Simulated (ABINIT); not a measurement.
**Run report: TiOF, positron calculation (part 1 of 2)**

- system: TiOF (P4/mmm, 3 atoms in the cell)
- method: Kohn-Sham DFT of a periodic cell, LDA, JTH PAW LDA v2.0, no spin polarisation (ABINIT 10.8.3)

The structure derives from a Materials Project entry. Some settings of this run were made unusual or wrong on purpose.

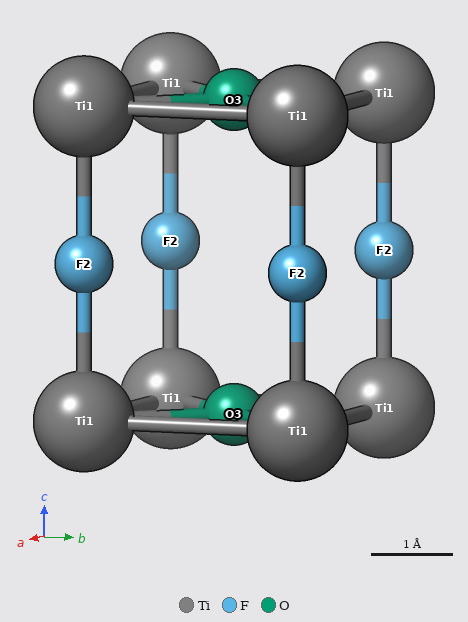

**Figure 1.** The input geometry (ball-and-stick view of the cell of the calculation, seen slightly off an axis; atoms are numbered from 1 in the order of the input).

The input:
```
# Datasets
ndtset 2

# Pseudopotentials
pp_dirpath "./"
pseudos "Ti.LDA_PW-JTH.xml, F.LDA_PW-JTH.xml, O.LDA_PW-JTH.xml"

# Structure
structure "poscar:POSCAR"
natom 3

# Plane-wave basis
ecut 23.0
pawecutdg 45.0

# Exchange and correlation
ixc 7

# SCF cycle
nstep 75

# Output
iomode 3
prteig 0
prtebands 0
prtwf 0

# Dataset 1: electrons
kptopt1 1
ngkpt1 6 6 5
nshiftk1 1
shiftk1 0.0 0.0 0.0
nband1 17
occopt1 3
tsmear1 0.00183747
tolvrs1 1.0e-10
prtden1 1

# Dataset 2: positron in the electrons' density
positron2 1
ixcpositron2 3
getden2 1
kptopt2 0
nkpt2 1
kpt2 0.0 0.0 0.0
nband2 8
occopt2 1
posocc2 1.0
toldfe2 1.0e-9
optforces2 0
optstress2 0
prtden2 0
```

File POSCAR:
```
TiOF
1.0
    2.8624599899      0.0000000000      0.0000000000
    0.0000000000      2.8624599899      0.0000000000
    0.0000000000      0.0000000000      3.9352058382
Ti F O
1 1 1
Direct
    0.0000000000      0.0000000000      0.0000000000  Ti
    0.0000000000      0.0000000000      0.5000000000  F
    0.5000000000      0.5000000000      0.0000000000  O
```

Launched with:
```bash
abinit run.abi > log 2>&1
```

What the program printed:
```
.Version 10.8.3 of ABINIT
 DATASET    1 : space group P4/m m m (#123); Bravais tP (primitive tetrag.)
================================================================================
 Values of the parameters that define the memory need for DATASET  1.
     intxc =       0    ionmov =       0      iscf =      17    lmnmax =      18
     lnmax =       6     mgfft =      36  mpssoang =       3    mqgrid =    3001
     natom =       3  nloc_mem =       2    nspden =       1   nspinor =       1
    nsppol =       1      nsym =      16    n1xccc =       1    ntypat =       3
    occopt =       3   xclevel =       1
       mpw =        1172          nfft =       20736          nkpt =          30
 PAW method is used; the additional fine FFT grid is defined by:
   mgfftf=        48    nfftf =     62208
================================================================================
================================================================================

 DATASET    2 : space group P4/m m m (#123); Bravais tP (primitive tetrag.)
================================================================================
 Values of the parameters that define the memory need for DATASET  2.
     intxc =       0    ionmov =       0      iscf =      17    lmnmax =      18
     lnmax =       6     mgfft =      36  mpssoang =       3    mqgrid =    3001
     natom =       3  nloc_mem =       2    nspden =       1   nspinor =       1
    nsppol =       1      nsym =      16    n1xccc =       1    ntypat =       3
    occopt =       1   xclevel =       1
       mpw =         571          nfft =       20736          nkpt =           1
 PAW method is used; the additional fine FFT grid is defined by:
   mgfftf=        48    nfftf =     62208
================================================================================
================================================================================

--------------------------------------------------------------------------------
------------- Echo of variables that govern the present computation ------------
--------------------------------------------------------------------------------
 -outvars: echo values of preprocessed input variables --------
            acell      1.0000000000E+00  1.0000000000E+00  1.0000000000E+00 Bohr
              amu      4.78800000E+01  1.89984032E+01  1.59994000E+01
             ecut      2.30000000E+01 Hartree
           getden1          0
           getden2          1
              ixc           7
      ixcpositron1          1
      ixcpositron2          3
           jdtset        1    2
           kptopt1          1
           kptopt2          0
         kptrlatt        6    0    0      0    6    0      0    0    5
          kptrlen1     3.24555926E+01
          kptrlen2     3.00000000E+01
            natom           3
            nband1         17
            nband2          8
           ndtset           2
            ngfft          24      24      36
          ngfftdg          36      36      48
             nkpt1         30
             nkpt2          1
            nstep          75
             nsym          16
           ntypat           3
           occopt1          3
           occopt2          1
        optforces1          2
        optforces2          0
        optstress1          1
        optstress2          0
        pawecutdg      4.50000000E+01 Hartree
         positron1          0
         positron2          1
           prtden1          1
           prtden2          0
        prtebands           0
           prteig           0
            prtwf           0
            rprim      5.4092654273E+00  0.0000000000E+00  0.0000000000E+00
                       0.0000000000E+00  5.4092654273E+00  0.0000000000E+00
                       0.0000000000E+00  0.0000000000E+00  7.4364612833E+00
           shiftk1     0.00000000E+00  0.00000000E+00  0.00000000E+00
           shiftk2     5.00000000E-01  5.00000000E-01  5.00000000E-01
          spgroup         123
           toldfe1     0.00000000E+00 Hartree
           toldfe2     1.00000000E-09 Hartree
           tolvrs1     1.00000000E-10
           tolvrs2     0.00000000E+00
           tsmear1     1.83747000E-03 Hartree
           tsmear2     1.00000000E-02 Hartree
            typat      1  2  3
           useylm           1
           xangst      0.0000000000E+00  0.0000000000E+00  0.0000000000E+00
                       0.0000000000E+00  0.0000000000E+00  1.9676029191E+00
                       1.4312299950E+00  1.4312299950E+00  0.0000000000E+00
            xcart      0.0000000000E+00  0.0000000000E+00  0.0000000000E+00
                       0.0000000000E+00  0.0000000000E+00  3.7182306416E+00
                       2.7046327136E+00  2.7046327136E+00  0.0000000000E+00
             xred      0.0000000000E+00  0.0000000000E+00  0.0000000000E+00
                       0.0000000000E+00  0.0000000000E+00  5.0000000000E-01
                       5.0000000000E-01  5.0000000000E-01  0.0000000000E+00
            znucl       22.00000    9.00000    8.00000

================================================================================

 chkinp: Checking input parameters for consistency, jdtset=   1.

 chkinp: Checking input parameters for consistency, jdtset=   2.

================================================================================
== DATASET  1 ==================================================================

--- !DatasetInfo
iteration_state: {dtset: 1, }
dimensions: {natom: 3, nkpt: 30, mband: 17, nsppol: 1, nspinor: 1, nspden: 1, mpw: 1172, }
cutoff_energies: {ecut:  23.0, pawecutdg:  45.0, }
electrons: {nelect:   2.50000000E+01, charge:   0.00000000E+00, occopt:   3.00000000E+00, tsmear:   1.83747000E-03, }
meta: {optdriver: 0, ionmov: 0, optcell: 0, iscf: 17, paral_kgb: 0, }
...

 Exchange-correlation functional for the present dataset will be:
  LDA: Perdew-Wang 92 LSD fit to Ceperley-Alder data - ixc=7
  J.P.Perdew and Y.Wang, PRB 45, 13244 (1992)

 Real(R)+Recip(G) space primitive vectors, cartesian coordinates (Bohr,Bohr^-1):
 R(1)=  5.4092654  0.0000000  0.0000000  G(1)=  0.1848680  0.0000000  0.0000000
 R(2)=  0.0000000  5.4092654  0.0000000  G(2)=  0.0000000  0.1848680  0.0000000
 R(3)=  0.0000000  0.0000000  7.4364613  G(3)=  0.0000000  0.0000000  0.1344726
 Unit cell volume ucvol=  2.1759199E+02 bohr^3
 Angles (23,13,12)=  9.00000000E+01  9.00000000E+01  9.00000000E+01 degrees

 Coarse grid specifications (used for wave-functions):

 getcut: wavevector=  0.0000  0.0000  0.0000  ngfft=  24  24  36
         ecut(hartree)=     23.000   => boxcut(ratio)=   2.05515

 Fine grid specifications (used for densities):

 getcut: wavevector=  0.0000  0.0000  0.0000  ngfft=  36  36  48
         ecut(hartree)=     45.000   => boxcut(ratio)=   2.13749

--- Pseudopotential description ------------------------------------------------
- pspini: atom type   1  psp file is ./Ti.LDA_PW-JTH.xml
 Pseudopotential format is: paw10
 basis_size (lnmax)=  6 (lmn_size= 18), orbitals=   0   0   1   1   2   2
 Spheres core radius: rc_sph= 2.30802695
 Shapefunction is BESSEL type: shapef(r,l)=aa(1,l)*jl(q(1,l)*r)+aa(2,l)*jl(q(2,l)*r)
 Radius for shape functions =  2.01037111
 Compensation charge density is not taken into account in XC energy/potential

- pspini: atom type   2  psp file is ./F.LDA_PW-JTH.xml
 Pseudopotential format is: paw10
 basis_size (lnmax)=  4 (lmn_size=  8), orbitals=   0   0   1   1
 Spheres core radius: rc_sph= 1.40288605
 Shapefunction is SIN type: shapef(r)=[sin(pi*r/rshp)/(pi*r/rshp)]**2
 Radius for shape functions =  1.20455331
 Compensation charge density is not taken into account in XC energy/potential

- pspini: atom type   3  psp file is ./O.LDA_PW-JTH.xml
 Pseudopotential format is: paw10
 basis_size (lnmax)=  4 (lmn_size=  8), orbitals=   0   0   1   1
 Spheres core radius: rc_sph= 1.41465230
 Shapefunction is SIN type: shapef(r)=[sin(pi*r/rshp)/(pi*r/rshp)]**2
 Radius for shape functions =  1.20231231
 Compensation charge density is not taken into account in XC energy/potential

   8.76538743E+02                                ecore*ucvol(ha*bohr**3)
--------------------------------------------------------------------------------

================================================================================

--- !BeginCycle
iteration_state: {dtset: 1, }
solver: {iscf: 17, nstep: 75, nline: 4, wfoptalg: 10, }
tolerances: {tolvrs: 1.00E-10, }
...

     iter   Etot(hartree)      deltaE(h)  residm     nres2
 ETOT  1  -96.628100538630    -9.663E+01 1.033E+01 9.628E+00
 ETOT  2  -99.594274028922    -2.966E+00 2.307E-01 6.245E+01
 ETOT  3  -99.508014915818     8.626E-02 9.814E-02 2.749E+01
 ETOT  4  -99.441277228940     6.674E-02 1.194E-01 2.134E+00
 ETOT  5  -99.438481245311     2.796E-03 1.236E-01 3.757E-01
 ETOT  6  -99.438667500947    -1.863E-04 2.607E-02 1.603E-01
 ETOT  7  -99.438596708961     7.079E-05 4.648E-04 4.420E-02
 ETOT  8  -99.438559395524     3.731E-05 1.565E-04 4.139E-02
 ETOT  9  -99.438510638719     4.876E-05 5.433E-05 1.470E-03
 ETOT 10  -99.438516471874    -5.833E-06 9.279E-06 4.128E-04
 ETOT 11  -99.438516194951     2.769E-07 6.094E-07 3.396E-05
 ETOT 12  -99.438516162243     3.271E-08 6.828E-08 1.095E-05
 ETOT 13  -99.438516153761     8.482E-09 1.439E-08 1.023E-06
 ETOT 14  -99.438516153337     4.240E-10 2.278E-09 7.299E-08
 ETOT 15  -99.438516153231     1.065E-10 3.457E-10 4.679E-09
 ETOT 16  -99.438516153218     1.225E-11 9.199E-11 5.128E-10
 ETOT 17  -99.438516153218     7.105E-14 1.766E-11 2.702E-11

 At SCF step   17       nres2   =  2.70E-11 < tolvrs=  1.00E-10 =>converged.

 Cartesian components of stress tensor (hartree/bohr^3)
  sigma(1 1)=  3.34666013E-04  sigma(3 2)=  0.00000000E+00
  sigma(2 2)=  3.34666013E-04  sigma(3 1)=  0.00000000E+00
  sigma(3 3)=  3.22316708E-04  sigma(2 1)=  0.00000000E+00

--- !ResultsGS
iteration_state: {dtset: 1, }
comment   : Summary of ground state results
lattice_vectors:
- [  5.4092654,   0.0000000,   0.0000000, ]
- [  0.0000000,   5.4092654,   0.0000000, ]
- [  0.0000000,   0.0000000,   7.4364613, ]
lattice_lengths: [   5.40927,    5.40927,    7.43646, ]
lattice_angles: [ 90.000,  90.000,  90.000, ] # degrees, (23, 13, 12)
lattice_volume:   2.1759199E+02
convergence: {deltae:  7.105E-14, res2:  2.702E-11, residm:  1.766E-11, diffor: null, }
etotal    :  -9.94385162E+01
entropy   :   0.00000000E+00
fermie    :   2.41216763E-01
cartesian_stress_tensor: # hartree/bohr^3
- [  3.34666013E-04,   0.00000000E+00,   0.00000000E+00, ]
- [  0.00000000E+00,   3.34666013E-04,   0.00000000E+00, ]
- [  0.00000000E+00,   0.00000000E+00,   3.22316708E-04, ]
pressure_GPa:  -9.7251E+00
xred      :
- [  0.0000E+00,   0.0000E+00,   0.0000E+00, Ti]
- [  0.0000E+00,   0.0000E+00,   5.0000E-01,  F]
- [  5.0000E-01,   5.0000E-01,   0.0000E+00,  O]
cartesian_forces: # hartree/bohr
- [ -0.00000000E+00,  -0.00000000E+00,  -0.00000000E+00, ]
- [ -0.00000000E+00,  -0.00000000E+00,  -0.00000000E+00, ]
- [ -0.00000000E+00,  -0.00000000E+00,  -0.00000000E+00, ]
force_length_stats: {min:   0.00000000E+00, max:   0.00000000E+00, mean:   0.00000000E+00, }
...

 Integrated electronic density in atomic spheres:
 ------------------------------------------------
 Atom  Sphere_radius  Integrated_density
    1        2.30803         10.35820488
    2        1.40289          5.64926323
    3        1.41465          4.55342564

================================================================================

 ----iterations are completed or convergence reached----

 Mean square residual over all n,k,spin=   11.925E-14; max=  17.663E-12
 reduced coordinates (array xred) for    3 atoms
       0.000000000000      0.000000000000      0.000000000000
       0.000000000000      0.000000000000      0.500000000000
       0.500000000000      0.500000000000      0.000000000000
 rms dE/dt=  0.0000E+00; max dE/dt=  0.0000E+00; dE/dt below (all hartree)
    1       0.000000000000      0.000000000000      0.000000000000
    2       0.000000000000      0.000000000000      0.000000000000
    3       0.000000000000      0.000000000000      0.000000000000

 cartesian coordinates (angstrom) at end:
    1      0.00000000000000     0.00000000000000     0.00000000000000
    2      0.00000000000000     0.00000000000000     1.96760291910000
    3      1.43122999495000     1.43122999495000     0.00000000000000

 cartesian forces (hartree/bohr) at end:
    1     -0.00000000000000    -0.00000000000000    -0.00000000000000
    2     -0.00000000000000    -0.00000000000000    -0.00000000000000
    3     -0.00000000000000    -0.00000000000000    -0.00000000000000
 frms,max,avg= 0.0000000E+00 0.0000000E+00   0.000E+00  0.000E+00  0.000E+00 h/b
```

Cost: the ABINIT run behind this (3 atoms in its input) took 27 s (wall time) on one thread of Intel Xeon at 2.7 GHz. The host was shared with other jobs, which can slow a run.
